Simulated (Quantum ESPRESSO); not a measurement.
# BaMn2Sb2: parallel and opposed starts

Aim: find out which collinear order of BaMn2Sb2 costs least.

Method: PBE; plane waves with GBRV 1.5 PBE potentials, no spin-orbit coupling, in Quantum ESPRESSO 7.5.

### 1. The starting structure

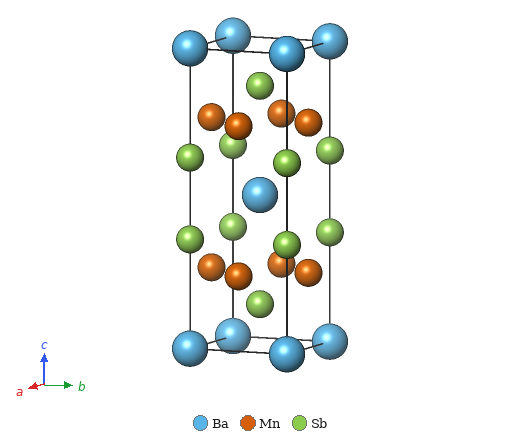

The cell as given, slightly off an axis (barium blue, manganese orange, antimony green). This picture shows the conventional cell, with its axes. Some periodic images of atoms are drawn too.

The cell comes from Materials Project 2023-11-01, a database of computed structures, and need not be the stable phase.

### 2. Start 1: ferro ++

The signs are those of the starting moments on the seeded atoms, the atoms that are given a moment.

pw.in reads:

```
&CONTROL
  calculation = 'scf'
  prefix = 'pwscf'
  outdir = './tmp'
  pseudo_dir = './pseudo'
  disk_io = 'nowf'
  tprnfor = .true.
  tstress = .true.
/
&SYSTEM
  ibrav = 0
  celldm(1) = 8
  nat = 5
  ntyp = 3
  ecutwfc = 40
  ecutrho = 280
  nbnd = 49
  occupations = 'smearing'
  smearing = 'fd'
  degauss = 0.00734986
  nspin = 2
  starting_magnetization(1) = 0
  starting_magnetization(2) = 0.2333
  starting_magnetization(3) = 0
/
&ELECTRONS
  conv_thr = 1d-08
  electron_maxstep = 150
  mixing_beta = 0.3
/
ATOMIC_SPECIES
Ba    137.3270 ba_pbe_v1.uspp.F.UPF
Mn     54.9380 mn_pbe_v1.5.uspp.F.UPF
Sb    121.7600 sb_pbe_v1.4.uspp.F.UPF
CELL_PARAMETERS alat
  -0.5350648500468    0.5350648500468    1.5287676478349
   0.5350648500468   -0.5350648500468    1.5287676478349
   0.5350648500468    0.5350648500468   -1.5287676478349
ATOMIC_POSITIONS crystal
Ba      0.0000000000    0.0000000000    0.0000000000
Mn      0.7500000000    0.2500000000    0.5000000000
Mn      0.2500000000    0.7500000000    0.5000000000
Sb      0.6362330000    0.6362330000    0.0000000000
Sb      0.3637670000    0.3637670000    0.0000000000
K_POINTS automatic
10 10 10 0 0 0
```

The run is started by

```bash
> OMP_NUM_THREADS=1 mpirun -n 8 pw.x -nk 8 -in pw.in > pw.out
```

The program printed:

```text
Program PWSCF v.7.5 starts

     Message from routine setup:
     using ibrav=0 with symmetry is DISCOURAGED, use correct ibrav instead

     K-points division:     npool     =       8
     Subspace diagonalization in iterative solution of the eigenvalue problem:

     G-vector sticks info
     --------------------
     sticks:   dense  smooth     PW     G-vecs:    dense   smooth      PW
     Sum        3309    1889    639                70853    30689    6101

     Using Slab Decomposition

     bravais-lattice index     =            0
     lattice parameter (alat)  =       8.0000  a.u.
     unit-cell volume          =     896.3637 (a.u.)^3
     number of atoms/cell      =            5
     number of atomic types    =            3
     number of electrons       =        70.00
     number of Kohn-Sham states=           49
     kinetic-energy cutoff     =      40.0000  Ry
     charge density cutoff     =     280.0000  Ry
     scf convergence threshold =      1.0E-08
     mixing beta               =       0.3000
     number of iterations used =            8  plain     mixing
     Exchange-correlation=  SLA  PW   PBX  PBC
                           (   1   4   3   4   0   0   0)

     celldm(1)=   8.000000  celldm(2)=   0.000000  celldm(3)=   0.000000
     celldm(4)=   0.000000  celldm(5)=   0.000000  celldm(6)=   0.000000

     crystal axes: (cart. coord. in units of alat)
               a(1) = (  -0.535065   0.535065   1.528768 )
               a(2) = (   0.535065  -0.535065   1.528768 )
               a(3) = (   0.535065   0.535065  -1.528768 )

     reciprocal axes: (cart. coord. in units 2 pi/alat)
               b(1) = ( -0.000000  0.934466  0.327061 )
               b(2) = (  0.934466 -0.000000  0.327061 )
               b(3) = (  0.934466  0.934466  0.000000 )

     PseudoPot. # 1 for Ba read from file:
     ba_pbe_v1.uspp.F.UPF
     Pseudo is Ultrasoft + core correction, Zval = 10.0
     Generated by new atomic code, or converted to UPF format
     Using radial grid of  907 points,  7 beta functions with:
                l(1) =   0
                l(2) =   0
                l(3) =   1
                l(4) =   1
                l(5) =   2
                l(6) =   2
                l(7) =   3
     Q(r) pseudized with  6 coefficients,  rinner =    1.700   1.700   1.700
                                                       1.700   1.700   1.700
                                                       1.700

     PseudoPot. # 2 for Mn read from file:
     mn_pbe_v1.5.uspp.F.UPF
     Pseudo is Ultrasoft + core correction, Zval = 15.0
     Generated by new atomic code, or converted to UPF format
     Using radial grid of  859 points,  6 beta functions with:
                l(1) =   0
                l(2) =   0
                l(3) =   1
                l(4) =   1
                l(5) =   2
                l(6) =   2
     Q(r) pseudized with  8 coefficients,  rinner =    0.950   0.950   0.950
                                                       0.950   0.950

     PseudoPot. # 3 for Sb read from file:
     sb_pbe_v1.4.uspp.F.UPF
     Pseudo is Ultrasoft + core correction, Zval = 15.0
     Generated by new atomic code, or converted to UPF format
     Using radial grid of  891 points,  6 beta functions with:
                l(1) =   0
                l(2) =   0
                l(3) =   1
                l(4) =   1
                l(5) =   2
                l(6) =   2
     Q(r) pseudized with  8 coefficients,  rinner =    1.350   1.350   1.350
                                                       1.350   1.350

     atomic species   valence    mass     pseudopotential
     Ba               10.00   137.32700     Ba( 1.00)
     Mn               15.00    54.93800     Mn( 1.00)
     Sb               15.00   121.76000     Sb( 1.00)

     Starting magnetic structure
     atomic species   magnetization
     Ba              0.000
     Mn              0.233
     Sb              0.000

     16 Sym. Ops., with inversion, found

   Cartesian axes

     site n.     atom                  positions (alat units)
         1        Ba     tau(   1) = (   0.0000000   0.0000000   0.0000000  )
         2        Mn     tau(   2) = (   0.0000000   0.5350649   0.7643838  )
         3        Mn     tau(   3) = (   0.5350649   0.0000000   0.7643838  )
         4        Sb     tau(   4) = (  -0.0000000   0.0000000   1.9453049  )
         5        Sb     tau(   5) = (   0.0000000   0.0000000   1.1122304  )

     number of k points=   102  Fermi-Dirac smearing, width (Ry)=  0.0073

     Number of k-points >= 100: set verbosity='high' to print them.

     Dense  grid:    70853 G-vectors     FFT dimensions: (  75,  75,  75)

     Smooth grid:    30689 G-vectors     FFT dimensions: (  60,  60,  60)

     Check: negative core charge=   -0.000022
     Generating pointlists ...
     new r_m :   0.3563 (alat units)  2.8504 (a.u.) for type    1
     new r_m :   0.2633 (alat units)  2.1060 (a.u.) for type    2
     new r_m :   0.2633 (alat units)  2.1060 (a.u.) for type    3

     Initial potential from superposition of free atoms

     starting charge      66.9848, renormalised to      70.0000

     negative rho (up, down):  5.002E-02 5.003E-02
     Starting wfcs are   57 randomized atomic wfcs

     Self-consistent Calculation

     iteration #  1     ecut=    40.00 Ry     beta= 0.30
     Davidson diagonalization with overlap
     ethr =  1.00E-02,  avg # of iterations =  4.5

     negative rho (up, down):  4.491E-02 4.498E-02

     total energy              =    -856.69608893 Ry
     estimated scf accuracy    <      17.04802469 Ry

     total magnetization       =     3.47 Bohr mag/cell
     absolute magnetization    =     3.76 Bohr mag/cell

     iteration #  2     ecut=    40.00 Ry     beta= 0.30
     Davidson diagonalization with overlap
     ethr =  1.00E-02,  avg # of iterations =  3.5

     negative rho (up, down):  4.436E-02 4.440E-02

     total energy              =    -859.87355760 Ry
     estimated scf accuracy    <      45.04995220 Ry

     total magnetization       =     0.48 Bohr mag/cell
     absolute magnetization    =     0.52 Bohr mag/cell

     iteration #  3     ecut=    40.00 Ry     beta= 0.30
     Davidson diagonalization with overlap
     ethr =  1.00E-02,  avg # of iterations =  2.0

     negative rho (up, down):  4.382E-02 4.388E-02

     total energy              =    -862.65682746 Ry
     estimated scf accuracy    <       0.66018278 Ry

     total magnetization       =     5.71 Bohr mag/cell
     absolute magnetization    =     6.12 Bohr mag/cell

     [... further iterations left out ...]

     iteration # 12     ecut=    40.00 Ry     beta= 0.30
     Davidson diagonalization with overlap
     ethr =  7.88E-09,  avg # of iterations =  4.0

     negative rho (up, down):  4.321E-02 4.392E-02

     total energy              =    -862.71733370 Ry
     estimated scf accuracy    <       0.00000386 Ry

     total magnetization       =     7.63 Bohr mag/cell
     absolute magnetization    =     8.09 Bohr mag/cell

     iteration # 13     ecut=    40.00 Ry     beta= 0.30
     Davidson diagonalization with overlap
     ethr =  5.51E-09,  avg # of iterations =  2.1

     negative rho (up, down):  4.322E-02 4.392E-02

     total energy              =    -862.71733428 Ry
     estimated scf accuracy    <       0.00000042 Ry

     total magnetization       =     7.63 Bohr mag/cell
     absolute magnetization    =     8.09 Bohr mag/cell

     iteration # 14     ecut=    40.00 Ry     beta= 0.30
     Davidson diagonalization with overlap
     ethr =  6.04E-10,  avg # of iterations =  3.0

     negative rho (up, down):  4.322E-02 4.392E-02

     total energy              =    -862.71733442 Ry
     estimated scf accuracy    <       0.00000003 Ry

     total magnetization       =     7.63 Bohr mag/cell
     absolute magnetization    =     8.09 Bohr mag/cell

     iteration # 15     ecut=    40.00 Ry     beta= 0.30
     Davidson diagonalization with overlap
     ethr =  4.89E-11,  avg # of iterations =  3.3

     negative rho (up, down):  4.322E-02 4.392E-02

     Magnetic moment per site  (integrated on atomic sphere of radius R)
     atom   1 (R=0.356)  charge=  8.1959  magn=  0.0444
     atom   2 (R=0.263)  charge= 13.5099  magn=  3.6056
     atom   3 (R=0.263)  charge= 13.5099  magn=  3.6056
     atom   4 (R=0.263)  charge= 12.2913  magn= -0.0569
     atom   5 (R=0.263)  charge= 12.2913  magn= -0.0569

     End of self-consistent calculation

     Number of k-points >= 100: set verbosity='high' to print the bands.

     the Fermi energy is    10.8210 ev

!    total energy              =    -862.71733448 Ry
     estimated scf accuracy    <          4.6E-09 Ry
     smearing contrib. (-TS)   =      -0.01045173 Ry
     internal energy E=F+TS    =    -862.70688275 Ry

     The total energy is F=E-TS. E is the sum of the following terms:
     one-electron contribution =    -527.90870114 Ry
     hartree contribution      =     294.93871652 Ry
     xc contribution           =    -169.30030788 Ry
     ewald contribution        =    -460.43659025 Ry

     total magnetization       =     7.63 Bohr mag/cell
     absolute magnetization    =     8.09 Bohr mag/cell

     convergence has been achieved in  15 iterations

     negative rho (up, down):  4.322E-02 4.392E-02

     Forces acting on atoms (cartesian axes, Ry/au):

     atom    1 type  1   force =     0.00000000    0.00000000    0.00000000
     atom    2 type  2   force =     0.00000000   -0.00000000   -0.00000000
     atom    3 type  2   force =    -0.00000000    0.00000000    0.00000000
     atom    4 type  3   force =     0.00000000    0.00000000   -0.00225999
     atom    5 type  3   force =    -0.00000000   -0.00000000    0.00225999

     Total force =     0.003196     Total SCF correction =     0.000163

     Computing stress (Cartesian axis) and pressure

     negative rho (up, down):  4.322E-02 4.392E-02
          total   stress  (Ry/bohr**3)                   (kbar)     P=        2.89
   0.00001305   0.00000000  -0.00000000            1.92        0.00       -0.00
   0.00000000   0.00001305  -0.00000000            0.00        1.92       -0.00
  -0.00000000  -0.00000000   0.00003289           -0.00       -0.00        4.84

=------------------------------------------------------------------------------=
   JOB DONE.
=------------------------------------------------------------------------------=
```

Wall time 9.9 min (8 MPI ranks of Arm Neoverse N1, shared host); peak memory 2.2 GiB.

Spin moment in the atom's sphere by atom:

```
atom  spin moment in the atom's sphere (μB)
 Ba1                                   0.04
 Mn2                                   3.61
 Mn3                                   3.61
 Sb4                                  -0.06
 Sb5                                  -0.06
```

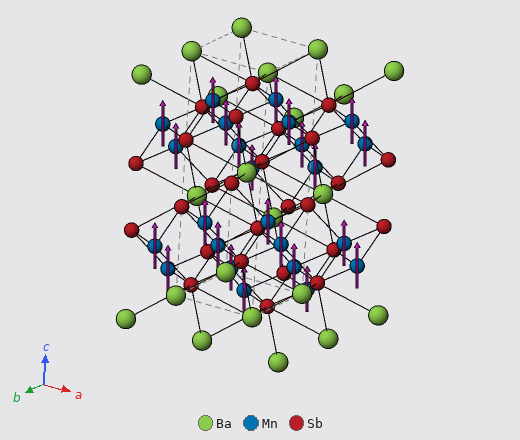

Spin moment in the atom's sphere as arrows, the longest 3.61 μB. Up and down stand for the sign. Arrows give size and sign along the axis of quantisation, drawn up and down the page. 2×2×1 conventional cells are drawn. Some periodic images of atoms are drawn too.

Read from the output:

| Quantity | Value |
| --- | --- |
| smearing term TS | 0.1422 eV |
| pressure | 0.2893 GPa |
| magnetization | 7.635 μB |
| absolute magnetization | 8.093 μB |
| final state | ferromagnetic |

(Continued in part 2 of 2.)

[Logs and program files are shortened in this print: banners, set-up blocks, solver, clock and traceback lines can be left out without a mark of their own.]

[Logs are printed without paths, hosts, clocks, repeated set-up lines and the standing remarks that a program may print on its own settings, such as how far it seeks lower states.]

[Hosts, paths, dates, database ids (printed as entryN), source tags and the programs' standing remarks are cut or masked in the printed files.]

[Where a cell is said to come from a database of computed structures, the database is the Materials Project.]
